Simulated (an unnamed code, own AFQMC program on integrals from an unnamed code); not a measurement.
# SiC (singlet): AFQMC on the coupled-cluster ladder, aug-cc-pVDZ

How near does AFQMC come to the top of the ladder for SiC (singlet)?

Program: unnamed code, Gaussian basis, and an in-house AFQMC program on its integrals; all values are calculated. Level of theory: aug-cc-pVDZ, frozen cores. These are calculated values, not measurements.

The runs, in order: PBE (unrestricted); r2SCAN (unrestricted); PBE0 (unrestricted); B3LYP (unrestricted); wB97M-V (unrestricted); B2PLYP (unrestricted); CCSD(T) on RHF; CCSDT(Q) on RHF; CCSD(T) on RHF; CCSD(T) on RHF; Phaseless AFQMC, single-determinant trial on RHF; Phaseless AFQMC, CID trial on RHF; Phaseless AFQMC, CISD trial on RHF; UHF; CCSD(T) on UHF; CCSDT(Q) on UHF; Phaseless AFQMC, single-determinant trial on UHF; Phaseless AFQMC, CID trial on UHF; Phaseless AFQMC, first-order trial on UHF; Phaseless AFQMC, CISD trial on UHF.

5 further runs of the same task are left out: 5 that didn't finish.

### Step 1. The geometry

The geometry is a PBE0/def2-TZVPD stationary point (not a proven minimum) of the parent state, kept for this charge and spin.

2 atoms, charge 0, spin multiplicity 1.

Atoms are counted from 1 here; the program's logs count them from 0.

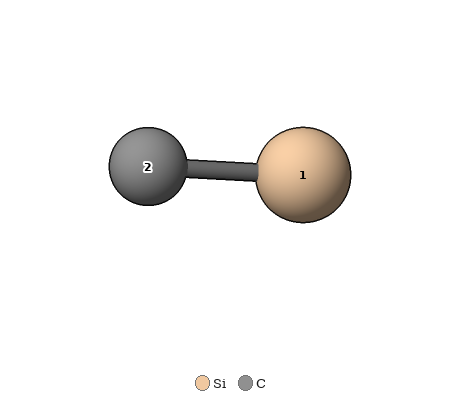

The structure; silicon light orange, carbon grey; atoms are numbered from 1 in the order of the file.

### Step 2. PBE (unrestricted)

File in.yaml:

```yaml
crystal:
  periodic: [false, false, false]
  atoms:
    - {symbol: Si, position_ang: [0.000000, 0.000000, 0.000000]}
    - {symbol: C, position_ang: [0.000000, 0.000000, 1.665900]}
basis:
  gaussian: {orbitals: aug-cc-pVDZ}
magnetization: {spin_polarized: true, initial_magnetization: 0}
hamiltonian: {xc: {name: PBE}}
output: {orbitals: {seedname: orbitals}}
```

The run is started by

```console
$ dft run in.yaml --threads 1 --pin off --events-out ev --progress --plain --max-ram 1843MiB
```

What it wrote, cut to the lines that bear on the results:

```text
Functional definition: PBE
  name "PBE"
  cite "Perdew, Burke & Ernzerhof, Phys. Rev. Lett. 77, 3865 (1996) doi:10.1103/PhysRevLett.77.3865"
  parent pbe
[...]
541 factors; their error is unknown
[...]
mean field -8902.68555274 eV, -327.1676596063 hartree, gradient 8.8e-6 eV, S^2 0.981042; 21 other end points of the search recorded, 0 dependent functions left out
reference -8902.68559170 eV, -327.1676610378 hartree; 10, 10 occupied and 40, 40 virtual orbitals, 541 factors
Total energy: -8902.68559170 eV, -327.1676610378 hartree
```

Wall time 9.5 s (1 thread of Arm Neoverse V2, shared host); peak memory 0.36 GiB.

From the report: ⟨S²⟩ of the determinant 0.981 (pure singlet: 0.00). The determinant is far from a pure spin state, so its energy mixes those of several spin states (harmless only where they are near-degenerate, as at dissociation).

### Step 3. r2SCAN (unrestricted)

Edit in.yaml of step 2 so:

```diff
@@ -8,3 +8,2 @@
 magnetization: {spin_polarized: true, initial_magnetization: 0}
-hamiltonian: {xc: {name: PBE}}
-output: {orbitals: {seedname: orbitals}}
+hamiltonian: {xc: {name: r2SCAN}}
```

The command is unchanged.

What it wrote, cut to the lines that bear on the results:

```text
Functional definition: r2SCAN
  name "r2SCAN"
  cite "Furness, Kaplan, Ning, Perdew & Sun, J. Phys. Chem. Lett. 11, 8208 (2020) doi:10.1021/acs.jpclett.0c02405"
  cite "Furness, Kaplan, Ning, Perdew & Sun, J. Phys. Chem. Lett. 11, 9248 (2020) doi:10.1021/acs.jpclett.0c03077"
  parent r2scan
[...]
541 factors; their error is unknown
[...]
mean field -8906.66913516 eV, -327.3140535598 hartree, gradient 7.0e-6 eV, S^2 1.021097; 17 other end points of the search recorded, 0 dependent functions left out
reference -8906.66915218 eV, -327.3140541854 hartree; 10, 10 occupied and 40, 40 virtual orbitals, 541 factors
Total energy: -8906.66915218 eV, -327.3140541854 hartree
```

Wall time 28 s (1 thread of Arm Neoverse V2, shared host); peak memory 0.36 GiB.

From the report: ⟨S²⟩ of the determinant 1.021 (pure singlet: 0.00). The determinant is far from a pure spin state, so its energy mixes those of several spin states (harmless only where they are near-degenerate, as at dissociation).

### Step 4. PBE0 (unrestricted)

Edit in.yaml of step 3 so:

```diff
@@ -8,2 +8,3 @@
 magnetization: {spin_polarized: true, initial_magnetization: 0}
-hamiltonian: {xc: {name: r2SCAN}}
+hamiltonian: {xc: {name: PBE0}}
+output: {orbitals: {seedname: orbitals}}
```

The command is unchanged.

What it wrote, cut to the lines that bear on the results:

```text
Functional definition: PBE0
  name "PBE0"
  cite "Adamo & Barone, J. Chem. Phys. 110, 6158 (1999) doi:10.1063/1.478522"
  cite "Perdew, Burke & Ernzerhof, Phys. Rev. Lett. 77, 3865 (1996) doi:10.1103/PhysRevLett.77.3865"
  parent pbe
[...]
520 factors; integrals over basis functions are off by at most 6.7e-4 eV
[...]
mean field -8903.29229830 eV, -327.1899570942 hartree, gradient 2.9e-6 eV, S^2 1.017421; 11 other end points of the search recorded, 0 dependent functions left out
reference -8903.29232658 eV, -327.1899581337 hartree; 10, 10 occupied and 40, 40 virtual orbitals, 520 factors
Total energy: -8903.29232658 eV, -327.1899581337 hartree
```

It took 7.5 s on 1 thread of Arm Neoverse V2, shared host; peak memory 0.36 GiB.

From the report: ⟨S²⟩ of the determinant 1.017 (pure singlet: 0.00). The determinant is far from a pure spin state, so its energy mixes those of several spin states (harmless only where they are near-degenerate, as at dissociation).

### Step 5. B3LYP (unrestricted)

Edit in.yaml of step 4 so:

```diff
@@ -8,3 +8,2 @@
 magnetization: {spin_polarized: true, initial_magnetization: 0}
-hamiltonian: {xc: {name: PBE0}}
-output: {orbitals: {seedname: orbitals}}
+hamiltonian: {xc: {name: B3LYP}}
```

Launched as before.

What it wrote, cut to the lines that bear on the results:

```text
Functional definition: B3LYP
  name "B3LYP"
  cite "Stephens, Devlin, Chabalowski & Frisch, J. Phys. Chem. 98, 11623 (1994) doi:10.1021/j100096a001"
  cite "Becke, Phys. Rev. A 38, 3098 (1988) doi:10.1103/PhysRevA.38.3098"
  cite "Lee, Yang & Parr, Phys. Rev. B 37, 785 (1988) doi:10.1103/PhysRevB.37.785"
  cite "Vosko, Wilk & Nusair, Can. J. Phys. 58, 1200 (1980) doi:10.1139/p80-159"
[...]
520 factors; integrals over basis functions are off by at most 6.7e-4 eV
[...]
mean field -8908.54166745 eV, -327.3828678523 hartree, gradient 4.2e-6 eV, S^2 1.011421; 16 other end points of the search recorded, 0 dependent functions left out
reference -8908.54185904 eV, -327.3828748932 hartree; 10, 10 occupied and 40, 40 virtual orbitals, 520 factors
Total energy: -8908.54185904 eV, -327.3828748932 hartree
```

Wall time 11 s (1 thread of Arm Neoverse V2, shared host); peak memory 0.36 GiB.

From the report: ⟨S²⟩ of the determinant 1.011 (pure singlet: 0.00). The determinant is far from a pure spin state, so its energy mixes those of several spin states (harmless only where they are near-degenerate, as at dissociation).

### Step 6. wB97M-V (unrestricted)

Edit in.yaml of step 5 so:

```diff
@@ -8,2 +8,3 @@
 magnetization: {spin_polarized: true, initial_magnetization: 0}
-hamiltonian: {xc: {name: B3LYP}}
+hamiltonian: {xc: {name: wB97M-V}}
+output: {orbitals: {seedname: orbitals}}
```

The command is unchanged.

What it wrote, cut to the lines that bear on the results:

```text
Functional definition: wB97M-V
  name "wB97M-V"
  cite "Mardirossian & Head-Gordon, J. Chem. Phys. 144, 214110 (2016) doi:10.1063/1.4952647"
  cite "Becke, J. Chem. Phys. 107, 8554 (1997) doi:10.1063/1.475007"
  cite "Vydrov & Van Voorhis, J. Chem. Phys. 133, 244103 (2010) doi:10.1063/1.3521275"
  # Of w^i u^j: cxij and so on, Table III.
[...]
  gx(w, u) = 1 - cx + cx01*u + cx10*w
[...]
520 factors; integrals over basis functions are off by at most 6.7e-4 eV
248 factors; integrals over basis functions are off by at most 1.0e-5 eV
[...]
mean field -8907.06301270 eV, -327.3285282925 hartree, gradient 6.4e-7 eV, S^2 1.007678; 10 other end points of the search recorded, 0 dependent functions left out
reference -8907.06305816 eV, -327.3285299633 hartree; 10, 10 occupied and 40, 40 virtual orbitals, 520 factors
Total energy: -8907.06305816 eV, -327.3285299633 hartree
```

It took 24 s on 1 thread of Arm Neoverse V2, shared host; peak memory 0.36 GiB.

From the report: ⟨S²⟩ of the determinant 1.008 (pure singlet: 0.00). The determinant is far from a pure spin state, so its energy mixes those of several spin states (harmless only where they are near-degenerate, as at dissociation).

### Step 7. B2PLYP (unrestricted)

Edit in.yaml of step 6 so:

```diff
@@ -8,3 +8,3 @@
 magnetization: {spin_polarized: true, initial_magnetization: 0}
-hamiltonian: {xc: {name: wB97M-V}}
-output: {orbitals: {seedname: orbitals}}
+hamiltonian: {xc: {name: B2PLYP}}
+correlation: {electrons: outside_noble_gas}
```

Same command.

What it wrote, cut to the lines that bear on the results:

```text
Functional definition: B2PLYP
  name "B2PLYP"
  cite "Grimme, J. Chem. Phys. 124, 034108 (2006) doi:10.1063/1.2148954"
  cite "Becke, Phys. Rev. A 38, 3098 (1988) doi:10.1103/PhysRevA.38.3098"
  cite "Lee, Yang & Parr, Phys. Rev. B 37, 785 (1988) doi:10.1103/PhysRevB.37.785"
[...]
520 factors; integrals over basis functions are off by at most 6.7e-4 eV
[...]
mean field -8901.94750905 eV, -327.1405370010 hartree, gradient 2.8e-10 eV, S^2 1.079283; 18 other end points of the search recorded, 0 dependent functions left out
6 core orbitals not correlated: weight in the atoms' cores, before any rotation towards them, 1.000 or more for the frozen orbitals, at most 0.000 for the correlated occupied ones
reference -8901.94762651 eV, -327.1405413173 hartree; 4, 4 occupied and 40, 40 virtual orbitals, 520 factors
second order -5.93104379 eV of doubles, -0.00000000 eV of singles
Total energy: -8903.54900833 eV, -327.1993910138 hartree
```

Wall time 22 s (1 thread of Arm Neoverse V2, shared host); peak memory 0.36 GiB.

From the report: ⟨S²⟩ of the determinant 1.079 (pure singlet: 0.00). The determinant is far from a pure spin state, so its energy mixes those of several spin states (harmless only where they are near-degenerate, as at dissociation).

### Step 8. CCSD(T) on RHF

File in.yaml:

```yaml
crystal:
  periodic: [false, false, false]
  atoms:
    - {symbol: Si, position_ang: [0.000000, 0.000000, 0.000000]}
    - {symbol: C, position_ang: [0.000000, 0.000000, 1.665900]}
basis:
  gaussian: {orbitals: aug-cc-pVDZ}
magnetization: {spin_polarized: false}
correlation: {method: ccsd_t, electrons: outside_noble_gas, hamiltonian_folder: ham}
```

Launched as before.

What it wrote, cut to the lines that bear on the results:

```text
Functional definition: HF
  name "HF"
  cite "Fock, Z. Phys. 61, 126 (1930) doi:10.1007/BF01340294"
  parent pbe
[...]
520 factors; integrals over basis functions are off by at most 6.7e-4 eV
[...]
mean field -8885.74446097 eV, -326.5450859667 hartree, gradient 1.2e-6 eV, S^2 0.000000; 11 other end points of the search recorded, 0 dependent functions left out; unrestricted orbitals would lower it
[...]
reference -8884.96828346 eV, -326.5165619695 hartree; 4, 4 occupied and 40, 40 virtual orbitals, 520 factors
second order -6.25393484 eV of doubles, -0.00000000 eV of singles
cycle   1  -6.94062659 eV  change   -5.2e-2 eV  update   2.4e-2
[...]
cycle  14  -6.95937144 eV  change    3.9e-6 eV  update   1.3e-6
perturbative correction -0.62723271 eV, -0.0230503769 hartree
Total energy: -8892.55488761 eV, -326.7953645296 hartree
```

It took 3.5 s on 1 thread of Arm Neoverse V2, shared host; peak memory 0.36 GiB.

From the report: correlation -7.5866 eV; T1 0.077; largest double amplitude 0.14.

This run also writes the integrals to the folder ham.

### Step 9. CCSDT(Q) on RHF

Edit in.yaml of step 8 so:

```diff
@@ -8,2 +8,2 @@
 magnetization: {spin_polarized: false}
-correlation: {method: ccsd_t, electrons: outside_noble_gas, hamiltonian_folder: ham}
+correlation: {method: ccsdt_q, electrons: outside_noble_gas}
```

Launched as before.

What it wrote, cut to the lines that bear on the results:

```text
Functional definition: HF
  name "HF"
  cite "Fock, Z. Phys. 61, 126 (1930) doi:10.1007/BF01340294"
  parent pbe
[...]
832 factors; integrals over basis functions are off by at most 1.4e-7 eV
[...]
mean field -8885.74448087 eV, -326.5450866980 hartree, gradient 1.3e-6 eV, S^2 0.000000; 11 other end points of the search recorded, 0 dependent functions left out; unrestricted orbitals would lower it
[...]
reference -8884.96830451 eV, -326.5165627428 hartree; 4, 4 occupied and 40, 40 virtual orbitals, 832 factors
second order -6.25393678 eV of doubles, -0.00000000 eV of singles
cycle   1  -6.12391650 eV  change    1.3e-1 eV  update   1.9e-1
[...]
cycle  23  -7.58782186 eV  change    4.3e-7 eV  update   3.2e-7
perturbative correction -0.12214942 eV, -0.0044889082 hartree
Total energy: -8892.67827578 eV, -326.7998989613 hartree
```

Run time: 9.5 s. Hardware: 1 thread of Arm Neoverse V2, shared host; peak memory 0.36 GiB.

From the report: correlation -7.7100 eV; T1 0.082; largest double amplitude 0.19.

### Step 10. CCSD(T) on RHF

File in.yaml:

```yaml
crystal:
  periodic: [false, false, false]
  atoms:
    - {symbol: Si, position_ang: [0.000000, 0.000000, 0.000000]}
    - {symbol: C, position_ang: [0.000000, 0.000000, 1.665900]}
basis:
  gaussian: {orbitals: "def2-TZVPPD.json"}
magnetization: {spin_polarized: false}
correlation: {method: ccsd_t, electrons: outside_noble_gas}
```

Launched as before.

What it wrote, cut to the lines that bear on the results:

```text
Functional definition: HF
  name "HF"
  cite "Fock, Z. Phys. 61, 126 (1930) doi:10.1007/BF01340294"
  parent pbe
[...]
509 factors; integrals over basis functions are off by at most 1.5e-3 eV
[...]
mean field -8886.11814808 eV, -326.5588187147 hartree, gradient 9.3e-7 eV, S^2 0.000000; 9 other end points of the search recorded, 0 dependent functions left out; unrestricted orbitals would lower it
[...]
6 core orbitals not correlated: weight in the atoms' cores, before any rotation towards them, 1.000 or more for the frozen orbitals, at most 0.000 for the correlated occupied ones
reference -8885.36172002 eV, -326.5310204964 hartree; 4, 4 occupied and 75, 75 virtual orbitals, 509 factors
second order -7.04889479 eV of doubles, -0.00000000 eV of singles
cycle   1  -7.64282704 eV  change    5.4e-6 eV  update   1.8e-6
perturbative correction -0.73153251 eV, -0.0268833237 hartree
Total energy: -8893.73607957 eV, -326.8387725334 hartree
```

Run time: 9 s. Hardware: 1 thread of Arm Neoverse V2, shared host; peak memory 0.36 GiB.

From the report: correlation -8.3744 eV; T1 0.075; largest double amplitude 0.13.

### Step 11. CCSD(T) on RHF

Edit in.yaml of step 10 so:

```diff
@@ -6,3 +6,3 @@
 basis:
-  gaussian: {orbitals: "def2-TZVPPD.json"}
+  gaussian: {orbitals: "def2-QZVPPD.json"}
 magnetization: {spin_polarized: false}
```

Launched as before.

What it wrote, cut to the lines that bear on the results:

```text
Functional definition: HF
  name "HF"
  cite "Fock, Z. Phys. 61, 126 (1930) doi:10.1007/BF01340294"
  parent pbe
[...]
831 factors; integrals over basis functions are off by at most 9.0e-4 eV
[...]
mean field -8886.38067369 eV, -326.5684663530 hartree, gradient 1.2e-6 eV, S^2 0.000000; 12 other end points of the search recorded, 0 dependent functions left out; unrestricted orbitals would lower it
[...]
6 core orbitals not correlated: weight in the atoms' cores, before any rotation towards them, 1.000 or more for the frozen orbitals, at most 0.000 for the correlated occupied ones
reference -8885.62326773 eV, -326.5406321975 hartree; 4, 4 occupied and 129, 129 virtual orbitals, 831 factors
second order -7.43078469 eV of doubles, -0.00000000 eV of singles
cycle   1  -7.90281754 eV  change    7.3e-6 eV  update   2.1e-6
perturbative correction -0.76849787 eV, -0.0282417759 hartree
Total energy: -8894.29458315 eV, -326.8592971613 hartree
```

Wall time 40 s (1 thread of Arm Neoverse V2, shared host); peak memory 0.74 GiB.

From the report: correlation -8.6713 eV; T1 0.074; largest double amplitude 0.13.

### Step 12. Phaseless AFQMC, single-determinant trial on RHF

It reads the integrals that the CCSD(T) run on this determinant wrote.

The run is started by

```console
$ afqmc ham --method phaseless --trial hf --walkers 120 --populations 1 --least-time 40 --time-step 0.005 --steps-per-block 20 --equilibration-blocks 112 --max-blocks 600 --target-error 0.00102 --factor-cut 1e-05 --seed 3101 --taylor-order 6
```

What it wrote:

```text
orbitals 44  electrons 4 4  factors 322 of 520
reference energy -326.51656197 Eh
CCSD correlation -0.25575214 Eh in 15 cycles, weight of the determinant in the CISD state 0.7301
energy of the start -326.516562 Eh
 block  time / (1/Eh)  mean weight  energy / Eh
     1     0.100  1.0012  -326.557463
     2     0.200  1.0008  -326.584196
     3     0.300  1.0023  -326.605608
     4     0.400  1.0018  -326.632222
     5     0.500  1.0000  -326.639475
     6     0.600  1.0016  -326.655920
     7     0.700  1.0013  -326.681839
     8     0.800  1.0015  -326.717886
     9     0.900  0.9990  -326.711847
    10     1.000  1.0014  -326.733817
    18     1.800  0.9981  -326.750456
    35     3.500  1.0011  -326.731416
    52     5.200  1.0000  -326.788237
    69     6.900  1.0012  -326.730898
    86     8.600  1.0017  -326.845663
   103    10.300  0.9996  -326.773861
   120    12.000  1.0022  -326.979301
   137    13.700  0.9990  -326.790251
   154    15.400  0.9987  -326.795950
   171    17.100  1.0002  -326.759800
   188    18.800  0.9992  -326.791111
   205    20.500  0.9993  -326.812041
   222    22.200  1.0005  -326.761293
   239    23.900  0.9987  -326.745404
   256    25.600  1.0001  -326.744118
   273    27.300  0.9983  -326.762289
   290    29.000  0.9988  -326.774437
   307    30.700  0.9996  -326.818584
   324    32.400  1.0028  -326.788044
   341    34.100  1.0007  -326.780143
   358    35.800  1.0008  -326.761365
   375    37.500  1.0016  -326.769008
   392    39.200  1.0014  -326.752407
   409    40.900  0.9994  -326.825393
   426    42.600  1.0003  -326.805053
   443    44.300  1.0011  -326.780713
   460    46.000  1.0014  -326.729325
   477    47.700  0.9977  -326.742110
   494    49.400  1.0001  -326.750964
   511    51.100  0.9992  -326.799364
   528    52.800  1.0003  -326.740091
   545    54.500  0.9999  -326.776505
   562    56.200  1.0005  -326.803276
   579    57.900  0.9996  -326.787906
   596    59.600  0.9992  -326.798772
   613    61.300  1.0006  -326.751347
   630    63.000  1.0004  -326.763096
   647    64.700  1.0002  -326.783291
   664    66.400  0.9933  -326.797988
   681    68.100  0.9995  -326.810542
   698    69.800  1.0004  -326.860599
blocks merged  error / Eh  count
     1  0.001250  600
     2  0.001638  300
     4  0.002126  150
     8  0.002694  75
    16  0.003122  37
    32  0.003502  18
    64  0.003974  9
energy -326.777489 +/- 0.003502 Eh
```

Energy -8892.0685 ± 0.0953 eV. The run doesn't count as converged. Caveats: constraint bias not in the error; error above the target.

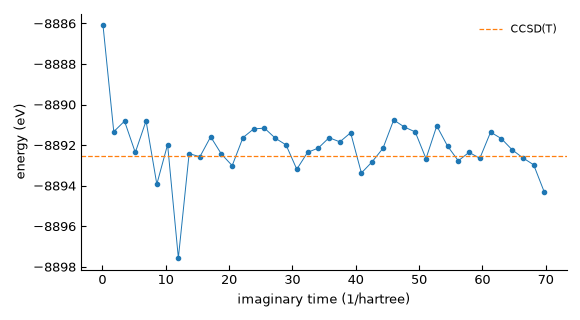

Block energies along the walk.

### Step 13. Phaseless AFQMC, CID trial on RHF (settings varied)

It reads the integrals that the CCSD(T) run on this determinant wrote.

The run is started by

```console
$ afqmc ham --method phaseless --trial cid --walkers 160 --populations 1 --least-time 40 --time-step 0.04 --steps-per-block 5 --equilibration-blocks 50 --max-blocks 200 --target-error 0.00068 --factor-cut 1e-05 --seed 7876 --release-times 0.2,0.4 --release-step 0.02 --release-every 5 --taylor-order 4
```

What it wrote:

```text
orbitals 44  electrons 4 4  factors 322 of 520
reference energy -326.51656197 Eh
CCSD correlation -0.25575214 Eh in 15 cycles, weight of the determinant in the CISD state 0.7301
energy of the start -326.771450 Eh
 block  time / (1/Eh)  mean weight  energy / Eh
     1     0.200  0.9989  -326.766198
     2     0.400  0.9898  -326.762542
     3     0.600  0.9954  -326.764576
     4     0.800  0.9981  -326.770295
     5     1.000  0.9888  -326.772240
     6     1.200  1.0007  -326.776405
     7     1.400  0.9976  -326.778608
     8     1.600  1.0041  -326.775978
     9     1.800  0.9938  -326.782539
    10     2.000  0.9992  -326.778355
    13     2.600  0.9973  -326.781676
    19     3.800  0.9966  -326.793936
    25     5.000  1.0062  -326.794626
    31     6.200  0.9899  -326.781441
    37     7.400  0.9990  -326.790274
    43     8.600  0.9943  -326.784228
    49     9.800  0.9914  -326.790681
    55    11.000  0.9912  -326.793070
    61    12.200  0.9987  -326.790351
    67    13.400  1.0021  -326.797856
    73    14.600  1.0036  -326.800228
    79    15.800  0.9859  -326.795162
    85    17.000  1.0015  -326.795155
    91    18.200  0.9971  -326.797350
    97    19.400  0.9986  -326.792734
   103    20.600  0.9988  -326.794361
   109    21.800  0.9985  -326.793512
   115    23.000  0.9911  -326.796731
   121    24.200  0.9913  -326.797845
   127    25.400  1.0022  -326.802353
   133    26.600  0.9953  -326.787866
   139    27.800  1.0077  -326.792886
   145    29.000  1.0041  -326.791337
   151    30.200  0.9991  -326.816749
   157    31.400  1.0019  -326.791208
   163    32.600  0.9874  -326.805620
   169    33.800  1.0001  -326.806946
   175    35.000  1.0030  -326.794829
   181    36.200  1.0036  -326.792827
   187    37.400  1.0042  -326.787235
   193    38.600  1.0036  -326.795202
   199    39.800  0.9912  -326.790807
   205    41.000  0.9979  -326.789226
   211    42.200  0.9883  -326.780774
   217    43.400  0.9998  -326.781178
   223    44.600  0.9913  -326.779849
   229    45.800  1.0092  -326.787411
   235    47.000  1.0059  -326.797041
   241    48.200  1.0070  -326.790525
   247    49.400  1.0183  -326.802133
blocks merged  error / Eh  count
     1  0.000676  200
     2  0.000831  100
     4  0.001010  50
     8  0.001105  25
    16  0.001407  12
released: time / (1/Eh)  energy / Eh  error  mean overlap
  0.20  -326.793180  0.003492  1.0032
  0.40  -326.793303  0.002258  1.0082
energy -326.794344 +/- 0.001105 Eh
```

Energy -8892.5271 ± 0.0301 eV. Caveats: constraint bias not in the error; error above the target. The error still grows with block length (0.0275 to 0.0383 eV), so the bar may be too small.

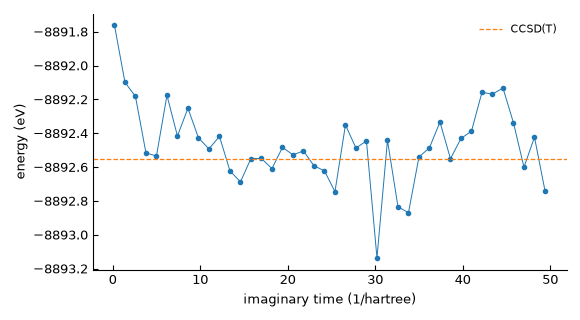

Block energies along the walk.

(Part 1 of 2 ends here.)
